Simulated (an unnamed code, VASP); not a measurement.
# TePb: VASP beside the unnamed code

Aim: how closely do two programs agree when they are given the same cell, functional and k mesh? Valence electrons are named where the data sets of a main pair hold unlike numbers.

Main program and level: unnamed code; plane waves, with VASP 6.6.1 beside it; band structure at r2SCAN-EpsX with an exact-exchange share of 0.033.

## Step 1: Set-up

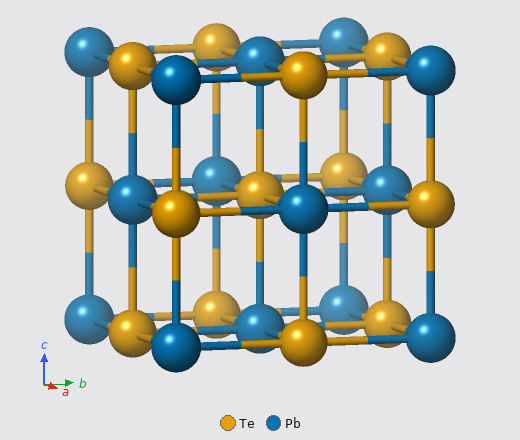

Start, viewed slightly off an axis; tellurium orange, lead blue. This picture shows the conventional cell, with its axes. Some periodic images of atoms are drawn too.

Structure file:

```cif
data_structure
_symmetry_space_group_name_H-M 'Fm-3m'
_symmetry_Int_Tables_number 225
_cell_length_a 6.4620
_cell_length_b 6.4620
_cell_length_c 6.4620
_cell_angle_alpha 90.000
_cell_angle_beta 90.000
_cell_angle_gamma 90.000
_cell_volume 269.84
loop_
_atom_site_label
_atom_site_type_symbol
_atom_site_symmetry_multiplicity
_atom_site_Wyckoff_symbol
_atom_site_fract_x
_atom_site_fract_y
_atom_site_fract_z
_atom_site_occupancy
Te1 Te 4 b 0.50000 0.00000 0.00000 1
Pb1 Pb 4 a 0.00000 0.00000 0.00000 1
```

## Step 2: unnamed code: band structure, r2SCAN-EpsX with an exact-exchange share of 0.033

The unnamed code runs on its default PAW (the set named soft_2) files.

The same path points are solved in both programs, so levels can be compared one by one.

The input, input.yaml:

```yaml
crystal:
  lattice:
    - [0.0, 3.231, 3.231]
    - [3.231, 0.0, 3.231]
    - [3.231, 3.231, 0.0]
  atoms:
    - { symbol: Te, position: [0.5, 0.5, 0.5] }
    - { symbol: Pb, position: [0.0, 0.0, 0.0] }
hamiltonian:
  xc: { exchange: r2scan, correlation: r2scan, exx: { coeff: 0.033 } }
  pseudopotentials: { kind: paw }
kpoints:
  mp_grid: { grid: [4, 4, 4] }
  band_path:
    path:
      - [0.0, 0.0, 0.0]
      - [0.5, 0.0, 0.5]
      - [0.5, 0.2, 0.7]
      - [0.4, 0.35, 0.75]
      - [0.15, 0.15, 0.3]
      - [0.2, 0.2, 0.2]
      - [0.5, 0.5, 0.5]
      - [0.55, 0.4, 0.55]
      - [0.6, 0.25, 0.65]
      - [0.5, 0.25, 0.75]
      - [0.5, 0.5, 0.5]
      - [0.375, 0.375, 0.75]
      - [0.5, 0.0, 0.5]
    npoints: 1
scf:
  occupations: { method: gaussian, width: 0.02 }
  n_extra_bands: 7
output:
  forces: true
  stress: true
  eigenvalues: true
```

Started as:

```console
$ dft run input.yaml --threads 4 --pin off --max-ram 9216MiB --backend cpu --events-out ev --progress --plain --runs-dir out
```

Numbers of over 12 decimals in the logs are rounded to 6 here.

Output:

```text
Warning: output.stress: scf.convergence.dr2_threshold = 1e-7 eV (the SCF's general default) is looser than the 2e-10 eV advised for a printed stress (1e-10 eV for each atom of the cell: 2). What an SCF threshold leaves in a stress goes as its square root, and in the free energy as the threshold itself, and one threshold admits the most on a small cell: [figures from the program's tests cut] Set scf.convergence.dr2_threshold to 2e-10 eV or tighter. The threshold is an SCF's pass mark: one that does not reach it within its budget of iterations ends unconverged, or closes short of it on a stop that the run arms, and scf.convergence.dr2_threshold's page says what that costs each kind of run
Warning: output.stress: scf.exx.energy_threshold = 1e-6 eV is looser than the 2e-8 eV advised for a stress under a hybrid functional (1e-8 eV for each atom of the cell: 2). Every SCF of the exchange loop can meet its threshold on dr2 while the loop round them stops early: no threshold on dr2 bounds what that leaves in the stress. Set scf.exx.energy_threshold to 2e-8 eV or tighter. The threshold is the loop's pass mark: a loop that does not reach it within its budget of cycles ends unconverged, and scf.exx.energy_threshold's page has the law
scf.n_extra_bands = 7 over 15 filled bands (N_el = 30.0): the run solves 22 bands
Engine: dft, x86_64-unknown-linux-gnu
Pseudopotentials: kind: paw
Pseudopotential: Te, paw, valence charge 16, recommended cutoff 500 eV (meta_gga), Te.paw
Pseudopotential: Pb, paw, valence charge 14, recommended cutoff 500 eV (meta_gga), Pb.paw
Functional definition: unnamed
  parameter a_1 = 0.033
  exchange = (1 - a_1)*r2scan_x + a_1*exact_x
  correlation = r2scan_c
Crystal: 2 atoms, lattice volume = 67.459 Å³
Basis set: ecut = 500 eV, 1687 PW (Γ), exchange–correlation on 144×144×144 points (64 copies of the dense FFT grid, shifted against one another)
Bands: 22, of which v1, the nominal top of the filled ones, is band 15 counted from 1 (14 counted from 0)
Symmetry: 48 space group operations
Space group: Fm-3m (ITA 225), of the structure as read, at distance tolerance 4.1e-5 Å
k-points: 8 of 64
Non-local potential: Te, projectors of the file, l = 0: 2, l = 1: 2, l = 2: 2, l = 3: 2
Non-local potential: Pb, projectors of the file, l = 0: 2, l = 1: 2, l = 2: 2, l = 3: 2
PAW form: soft (Blöchl's): semilocal exchange-correlation on the pseudo side does not see the compensation charge
PAW frozen core: Te, regenerated for the run's functional, and the local potential with it (the file was generated under x = pbe(κ = 0.804, μ = 0.219515), c = pbe(β = 0.066725))
PAW frozen core: Pb, regenerated for the run's functional, and the local potential with it (the file was generated under x = pbe(κ = 0.804, μ = 0.219515), c = pbe(β = 0.066725))
PAW one-centre angular grid: Te, 590 points (default); XC on 160 Gauss nodes
PAW one-centre angular grid: Pb, 590 points (default); XC on 160 Gauss nodes
Initial density: superposition of atomic densities (neutral atoms: chi_scale 0, normalization atom), corrected by the library's trained network
Initial wavefunctions: pseudopotential atomic-orbital guess
Functional: x = r2scan, c = r2scan; τ floored in thin density (d = 2e-4 eV/Å³), warm-up for x = 0.967 r2scan + 0.033 exact, c = r2scan; τ floored in thin density (d = 2e-4 eV/Å³)
SCF iter   1: F=—  HF=-18916.660394 eV  |F-HF|=—  |Δ(HF+E_count)|=         —  Δρ=4.67e-3  dr2=1.05e-2  dr2_τ=9.66e-4  ethr=1.77e-3  ⟨swp⟩=14.8  Hψ=886  notcnv=0
preconditioner: auto → none  [insulator: Δε(μ)=1.001 eV  Ē_g=17.873 eV  σ=0.020 eV  W_gap=1.00  n_scr=14 (ndim 8)  ℏωp=20.2 eV  f_vac=0.014  D(μ)=0.00/eV (n_scr^D=0)]
SCF iter   2: F=—  HF=-18916.665577 eV  |F-HF|=—  |Δ(HF+E_count)|=   5.18e-3  Δρ=1.52e-3  dr2=1.41e-3  dr2_τ=6.71e-5  ethr=3.51e-5  ⟨swp⟩=4.5  Hψ=493  notcnv=0  defer=9
iter 3 solved again at ethr=3.87e-7 eV; its pass at ethr=4.69e-6 eV (dr2=1.16e-4 eV) is discarded
SCF iter   3: F=—  HF=-18916.665841 eV  |F-HF|=—  |Δ(HF+E_count)|=   2.63e-4  Δρ=4.23e-4  dr2=1.19e-4  dr2_τ=6.20e-6  ethr=3.87e-7  ⟨swp⟩=3.4  Hψ=740  notcnv=0  defer=4
SCF iter   4: F=-18916.665844 eV  HF=-18916.665840 eV  |F-HF|=4.55e-6  |Δ(HF+E_count)|=   8.55e-7  Δρ=2.03e-4  dr2=1.85e-5  dr2_τ=3.83e-7  ethr=3.87e-7  ⟨swp⟩=3.8  Hψ=376  notcnv=0  defer=4
SCF 1 stopped early in 4 iterations: F = -18916.665844 eV  dr2 = 1.85e-5
  greatest PAW one-centre occupation: 0.997 electrons in one spin orbital (limit 2), on the Te atom at site 0 (counted from 0), in its partial waves of l = 2
Initial density: handed on by an earlier stage of this run
Initial wavefunctions: those handed on with the density
Functional: x = 0.967 r2scan + 0.033 exact, c = r2scan; τ floored in thin density (d = 2e-4 eV/Å³)
Frozen-core exchange: fock
SCF iter   1: F=—  HF=-18916.322318 eV  |F-HF|=—  |Δ(HF+E_count)|=         —  Δρ=5.07e-4  dr2=2.30e-4  dr2_τ=1.92e-6  ethr=6.16e-7  ⟨swp⟩=7.1  Hψ=713  notcnv=0
preconditioner: auto → none  [insulator: Δε(μ)=1.132 eV  Ē_g=18.119 eV  σ=0.020 eV  W_gap=1.00  n_scr=14 (ndim 8)  ℏωp=20.2 eV  f_vac=0.014  D(μ)=0.00/eV (n_scr^D=0)]
SCF iter   2: F=—  HF=-18916.322303 eV  |F-HF|=—  |Δ(HF+E_count)|=   1.58e-5  Δρ=1.05e-4  dr2=4.94e-6  dr2_τ=2.66e-7  ethr=6.16e-7  ⟨swp⟩=3.1  Hψ=328  notcnv=0
SCF iter   3: F=—  HF=-18916.322322 eV  |F-HF|=—  |Δ(HF+E_count)|=   1.94e-5  Δρ=2.59e-5  dr2=3.34e-7  dr2_τ=1.17e-8  ethr=1.57e-8  ⟨swp⟩=4.2  Hψ=422  notcnv=0
SCF iter   4: F=-18916.322322 eV  HF=-18916.322322 eV  |F-HF|=1.24e-8  |Δ(HF+E_count)|=   1.49e-7  Δρ=4.39e-6  dr2=1.18e-8  dr2_τ=6.47e-10  ethr=1.11e-9  ⟨swp⟩=3.2  Hψ=409  notcnv=0  defer=2
SCF 2 converged in 4 iterations: F = -18916.322322 eV  dr2 = 1.18e-8
hybrid outer 1: dexx = +1.180e-5 eV, tail = 3.59e-8 eV
Frozen-core exchange: fock
SCF iter   1: F=—  HF=-18916.322322 eV  |F-HF|=—  |Δ(HF+E_count)|=         —  Δρ=4.98e-6  dr2=1.71e-8  dr2_τ=6.91e-10  ethr=5.98e-10  ⟨swp⟩=8.4  Hψ=540  notcnv=0
preconditioner: auto → none  [insulator: Δε(μ)=1.132 eV  Ē_g=18.121 eV  σ=0.020 eV  W_gap=1.00  n_scr=14 (ndim 8)  ℏωp=20.2 eV  f_vac=0.014  D(μ)=0.00/eV (n_scr^D=0)]
SCF iter   2: F=-18916.322322 eV  HF=-18916.322322 eV  |F-HF|=4.61e-9  |Δ(HF+E_count)|=   1.38e-8  Δρ=2.26e-6  dr2=1.21e-9  dr2_τ=1.45e-10  ethr=5.69e-11  ⟨swp⟩=3.6  Hψ=346  notcnv=0
SCF 3 converged in 2 iterations: F = -18916.322322 eV  dr2 = 1.21e-9
  Residual-converged pass: ⟨swp⟩=3.6  Hψ=377  notcnv=0  max |occ|·‖R‖ = 2.4e-6 eV (tolerance 2.4e-6 eV)  dr2=1.20e-9  dr2_τ=1.43e-10  dr2_onsite=8.96e-10  max |Δocc| = 0.0e0
hybrid outer 2: dexx = +1.097e-10 eV, tail = 4.60e-9 eV, Δε = 1.10e-4 eV (about 4.73e-5 eV left of the loop's levels)
NSCF: frozen V_eff on 13 k-points
hybrid SCF converged: 2 outer / 6 inner (+4 warm-up), last move |dexx| = 1.10e-10 eV, tail = 4.60e-9 eV
Stability not checked: this state was not tested for a lower state beside it, because the functional holds exact exchange (a hybrid, or Hartree-Fock), whose exchange loop this test does not read (fock_operator; see scf.lower_state_search)
Free energy (F): -18916.322322 eV
Frozen-core exchange: fock
Harris-Foulkes:  -18916.322322 eV  (|F-HF|=4.61e-9)
Internal energy: -18916.322322 eV  (E = F + TS)
E sigma→0 (E₀):  -18916.322322 eV
Fermi energy:    9.091934 eV
--- Per-component energies (eV) ---
  E_band       = -345.497486
  E_kinetic    = 467.594942
  E_local      = -2387.407876  (includes V_loc(G=0)·N_el)
  E_nonlocal   = 40.380456
  E_hartree    = 1257.188511
  E_xc         = -314.471475
  E_vxc        = -249.383013  (∫ρ·V_xc dr)
  E_exx        = -11.724913  (= α·E_x^exact, valence–valence)
  E_paw        = -15116.181954  (= ΣΔE_a)
  E_vpaw       = -724.188930  (= ΣTr[D̂ρ^β])
  E_aug_tail   = -0.000022  (compensation charges beyond the density's cutoff)
  E_vtau       = 16.579257  (kinetic-family band-sum trace: ∫τ·v_τ [+ j·A + Jᵃ·Aᵃ] dr)
  E_ewald      = -2852.919164
  E_core_change = 1.219172  (= ΣΔE_core)
  E_smearing   = -0.000000  (= −TS)
  E_closure    = 0.000000  (closes the sum)
  Σ components = -18916.322322   (vs F -18916.322322, Δ=0.00e0)
--- Forces (eV/Å), atoms counted from 1 ---
  atom   1  Te     0.00000000    -0.00000000     0.00000000
  atom   2  Pb     0.00000000    -0.00000000    -0.00000000
  max |Σ_I F_I| component: 9.10e-29 eV/Å
--- Stress (GPa, compression-positive) ---
        1.511234      -0.000000       0.000000
       -0.000000       1.511234       0.000000
       -0.000000       0.000000       1.511234
  P = ⅓ Tr σ = 1.5112 GPa (15.112 kbar)
--- Band table (eV; the first three rows and the last of 8) ---
  k-point 0: bands = [... 11 lower, 2.8394, 6.9852, 6.9852, 6.9852, 13.0278, 13.0278, 13.0278, 14.8600, ... 3 higher]
  k-point 1: bands = [... 11 lower, 1.2340, 7.1669, 7.1669, 7.8394, 11.0373, 11.2897, 11.2897, 15.0206, ... 3 higher]
  k-point 2: bands = [... 11 lower, -0.4845, 7.4709, 7.4709, 8.5258, 9.6581, 10.0509, 10.0509, 17.6160, ... 3 higher]
  k-point 7: bands = [... 11 lower, 0.1778, 4.4808, 4.4808, 8.0661, 10.5323, 14.2515, 14.2515, 15.9504, ... 3 higher]
```

Wall time 31 s (4 threads of Intel Xeon Platinum 8375C at 2.90GHz (Ice Lake), shared host); peak memory 1.3 GiB; 1.8 min of CPU time.

Reading the cycles: dr2 is the Hartree energy of the density residual (eV), the measure of convergence; HF is the Harris–Foulkes estimate of the energy, which meets the free energy F at convergence.

## Step 3: VASP: band structure, r2SCAN-EpsX with an exact-exchange share of 0.033

The same cell, functional, mesh and smearing now go to VASP, with its own data sets.

Lines of VASP's logs that name or quote its potential files are left out.

The run reads the wave functions of an earlier VASP run, which isn't shown here.

The input, INCAR:

```
SYSTEM = TePb
PREC = Accurate
ENCUT = 407
EDIFF = 1E-06
NELM = 100
ISMEAR = 0
SIGMA = 0.02
LREAL = .FALSE.
ALGO = Normal
LHFCALC = .TRUE.
AEXX = 0.033
METAGGA = R2SCAN
LASPH = .TRUE.
NBANDS = 16
PRECFOCK = Fast
HFRCUT = -1
LORBIT = 11
LWAVE = .FALSE.
LCHARG = .FALSE.
KPAR = 4
```

The input, POSCAR:

```
TePb
1.0
    0.0000000000      3.2310000000      3.2310000000
    3.2310000000      0.0000000000      3.2310000000
    3.2310000000      3.2310000000      0.0000000000
Te Pb
1 1
Direct
    0.5000000000      0.5000000000      0.5000000000
    0.0000000000      0.0000000000      0.0000000000
```

The input, KPOINTS:

```
Automatic mesh
0
Gamma
4 4 4
0 0 0
```

The input, KPOINTS_OPT:

```
Line mode
6
Line-mode
Reciprocal
  0.00000000   0.00000000   0.00000000 GAMMA
  0.50000000   0.00000000   0.50000000 X

  0.50000000   0.00000000   0.50000000 X
  0.50000000   0.25000000   0.75000000 W

  0.50000000   0.25000000   0.75000000 W
  0.37500000   0.37500000   0.75000000 K

  0.37500000   0.37500000   0.75000000 K
  0.00000000   0.00000000   0.00000000 GAMMA

  0.00000000   0.00000000   0.00000000 GAMMA
  0.50000000   0.50000000   0.50000000 L

  0.50000000   0.50000000   0.50000000 L
  0.62500000   0.25000000   0.62500000 U

  0.62500000   0.25000000   0.62500000 U
  0.50000000   0.25000000   0.75000000 W

  0.50000000   0.25000000   0.75000000 W
  0.50000000   0.50000000   0.50000000 L

  0.50000000   0.50000000   0.50000000 L
  0.37500000   0.37500000   0.75000000 K

  0.62500000   0.25000000   0.62500000 U
  0.50000000   0.00000000   0.50000000 X
```

Potentials, in the order of the species: Te and Pb_d (PBE family, release 64).

Started as:

```console
$ mpirun -np 4 vasp_std
```

Output:

```text
[banner, memory and clock lines left out]
running    4 mpi-ranks, on    1 nodes
 distrk:  each k-point on    1 cores,    4 groups
 distr:  one band on    1 cores,    1 groups

 POSCAR found type information on POSCAR TePb
 POSCAR found :  2 types and       2 ions
|                                                                             |
|               ----> ADVICE to this user running VASP <----                  |
|                                                                             |
|     You enforced a specific xc type in the INCAR file but a different       |
|     [... a line on the potential file left out ...]
|     I HOPE YOU KNOW WHAT YOU ARE DOING!                                     |
|                                                                             |

 LDA part: xc-table for (None), standard interpolation
 found WAVECAR, reading the header
 POSCAR, INCAR and KPOINTS ok, starting setup
 FFT: planning ... GRIDC
 FFT: planning ... GRID_SOFT
 FFT: planning ... GRID
 HFRCUT set to (new)   10.101303
 reading WAVECAR
 the WAVECAR file was read successfully
 initial charge from wavefunction
 entering main loop
       N       E                     dE             d eps       ncg     rms          rms(c)
DAV:   1    -0.805726079979E+02   -0.80573E+02   -0.35596E-01   304   0.680E+00    0.145E+00
DAV:   2    -0.805723908352E+02    0.21716E-03   -0.12968E-02   344   0.117E+00    0.100E+00
DAV:   3    -0.805722371222E+02    0.15371E-03   -0.13398E-03   336   0.392E-01    0.670E-01
DAV:   4    -0.805722869601E+02   -0.49838E-04   -0.26572E-04   368   0.180E-01    0.443E-01
DAV:   5    -0.805723219344E+02   -0.34974E-04   -0.50236E-05   328   0.839E-02    0.281E-01
DAV:   6    -0.805723389754E+02   -0.17041E-04   -0.14709E-05   336   0.440E-02    0.178E-01
DAV:   7    -0.805723466226E+02   -0.76472E-05   -0.47851E-06   336   0.239E-02    0.112E-01
DAV:   8    -0.805723499502E+02   -0.33276E-05   -0.18625E-06   352   0.141E-02    0.700E-02
DAV:   9    -0.805723513774E+02   -0.14272E-05   -0.72975E-07   256   0.861E-03    0.433E-02
DAV:  10    -0.805723519854E+02   -0.60796E-06   -0.40598E-07   224   0.602E-03
   1 F= -.80572352E+02 E0= -.80572352E+02  d E =-.526674E-20
 Start KPOINTS_OPT (optional k-point list driver)
k-point batch [1-8\60]
       N       E                     dE             ncg
DAV:   1     0.333308362625E+03   -0.27508E+04      256
DAV:   2    -0.885787768848E+03   -0.12191E+04      272
DAV:   3    -0.961257836612E+03   -0.75470E+02      360
DAV:   4    -0.963059013892E+03   -0.18012E+01      320
DAV:   5    -0.963129115401E+03   -0.70102E-01      376
DAV:   6    -0.963132282406E+03   -0.31670E-02      376
DAV:   7    -0.963132308469E+03   -0.26064E-04      376
DAV:   8    -0.963132308775E+03   -0.30552E-06      272
[...]
k-point batch [57-60\60]
       N       E                     dE             ncg
DAV:   1     0.253647222067E+04   -0.21858E+04      128
DAV:   2     0.192498112576E+04   -0.61149E+03      136
DAV:   3     0.188663442522E+04   -0.38347E+02      160
DAV:   4     0.188568755479E+04   -0.94687E+00      168
DAV:   5     0.188563427293E+04   -0.53282E-01      200
DAV:   6     0.188563149388E+04   -0.27791E-02      184
DAV:   7     0.188563147498E+04   -0.18899E-04      200
DAV:   8     0.188563147480E+04   -0.17806E-06      144
```

Hardware: 4 MPI ranks of Intel Xeon Platinum 8488C (Sapphire Rapids), shared host.

(Part 1 of 2 ends here.)

[Lines on the potential files, build, host, timing and source positions are cut from VASP's logs without a mark.]

[Logs are printed without paths, hosts, clocks, repeated set-up lines and the standing remarks that a program may print on its own settings, such as how far it seeks lower states.]

[Hosts, paths, dates, database ids (printed as entryN), source tags and the programs' standing remarks are cut or masked in the printed files.]
